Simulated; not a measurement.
**NO+ (triplet): trial inputs and their diagnosis**

2 inputs are run for NO+ (triplet) as typed; the log has to tell whether the result can be used and what must change.

Program: an electronic-structure code, Gaussian basis. Level of theory: the settings change from run to run. These are calculated values, not measurements.

8 further runs of the same task are left out: 3 that didn't finish, 5 set aside as unsound or not needed.

### 1 What is computed

The geometry is a PBE0/def2-TZVP stationary point (not a proven minimum) of the parent state, kept for this charge and spin.

2 atoms, charge 1, spin multiplicity 3.

Atoms are counted from 1 here; the program's logs count them from 0.

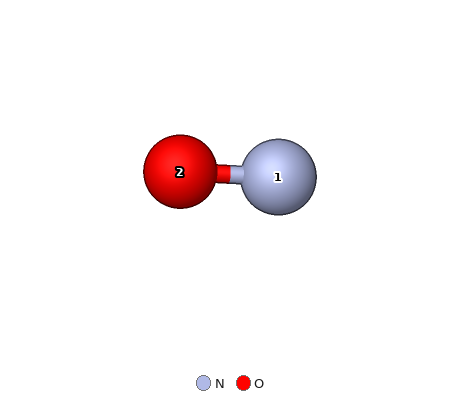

The structure; nitrogen light blue, oxygen red; atoms are numbered from 1 in the order of the file.

### 2 Try 1

Contents of in.yaml:

```yaml
crystal:
  periodic: [false, false, false]
  atoms:
    - {symbol: N, position_ang: [0.000000, 0.000000, 0.000000]}
    - {symbol: O, position_ang: [0.000000, 0.000000, 1.053700]}
basis:
  gaussian: {orbitals: cc-pVDZ, fitting: {mean_field: def2-universal-jkfit}}
total_charge: 1
magnetization: {spin_polarized: false, initial_magnetization: 2}
correlation: {active_space: {ras: {orbitals: [4, 2, 20], electrons: 7, max_holes: 2, max_particles: 2}, fixed_orbitals: true}}
scf: {lower_state_search: off}
output: {forces: true}
```

Command:

```sh
$ dft run in.yaml --threads 1 --pin off --events-out ev --progress --plain --max-ram 2393MiB
```

Log:

```text
Functional definition: HF
  name "HF"
  cite "Fock, Z. Phys. 61, 126 (1930) doi:10.1007/BF01340294"
  parent pbe
  exchange = exact_x
  correlation = 0
these checks for a lower state are left out or cut short: starts, cluster_reference, orbital_swaps, neighbouring_geometries, increment
154 factors; integrals over basis functions are off by at most 8.9e-2 eV
mean field evaluation 1: about -3498.5688 eV, gradient 3.1e1 eV
mean field evaluation 2: about -3496.8924 eV, gradient 4.0e1 eV
mean field evaluation 4: about -3500.8981 eV, gradient 3.8e0 eV
mean field evaluation 8: about -3501.0350 eV, gradient 4.5e-3 eV
mean field -3501.03498510 eV, -128.6606626156 hartree, gradient 1.1e-6 eV, S^2 2.000000; 0 other end points of the search recorded, 0 dependent functions left out
reference -3501.03498510 eV, -128.6606626156 hartree; 8, 6 occupied and 20, 22 virtual orbitals, 154 factors
Error: 7 electrons in 26 orbitals form no window around the highest filled level of the reference
```

It took 1.1 s on 1 thread of Intel Xeon at 2.50GHz, shared host.

What is wrong: The run stopped with an error. The electron count of the restricted space is wrong. To mend it, count the correlated electrons again.

### 3 Try 2

Contents of in.yaml:

```yaml
crystal:
  periodic: [false, false, false]
  atoms:
    - {symbol: N, position_ang: [0.050000, 0.050000, 1.353700]}
    - {symbol: O, position_ang: [0.000000, 0.000000, 1.053700]}
basis:
  gaussian: {orbitals: 6-31G}
total_charge: 1
magnetization: {spin_polarized: true, initial_magnetization: 2}
hamiltonian: {xc: hf}
output: {orbitals: {seedname: orbitals}}
```

Same command.

Log, shortened:

```text
Functional definition: HF
  name "HF"
  cite "Fock, Z. Phys. 61, 126 (1930) doi:10.1007/BF01340294"
  parent pbe
[...]
216 factors; integrals over basis functions are off by at most 1.8e-4 eV
[...]
a density is far from that of the atoms, so the factors are made again for it
232 factors; integrals over basis functions are off by at most 9.9e-6 eV
mean field -2867.14797746 eV, -105.3657447490 hartree, gradient 3.0e-6 eV, S^2 2.001303; 0 other end points of the search recorded, 0 dependent functions left out
reference -2867.14797746 eV, -105.3657447490 hartree; 8, 6 occupied and 10, 12 virtual orbitals, 232 factors
Total energy: -2867.14797746 eV, -105.3657447490 hartree
```

Run time: 3.5 s. Hardware: 1 thread of Intel Xeon at 2.50GHz, shared host.

**Diagnosis.** The run converged, which proves nothing about the input. One atom lies on top of another. The shortest distance is 0.31 Å, against 1.05 Å in the geometry of step 1. Its energy belongs to another geometry. To mend it, restore its position.

### 4 How the runs ended

```
try         level                ended                                                cause   time
  1  CISD/cc-pVDZ  stopped by an error  the electron count of the restricted space is wrong  1.1 s
  2      HF/6-31G            converged                      one atom lies on top of another  3.5 s
```

1 stopped by an error, 1 converged. The input that converges on a wrong geometry or spin is the dangerous one: no error points at it, so geometry and ⟨S²⟩ have to be checked.
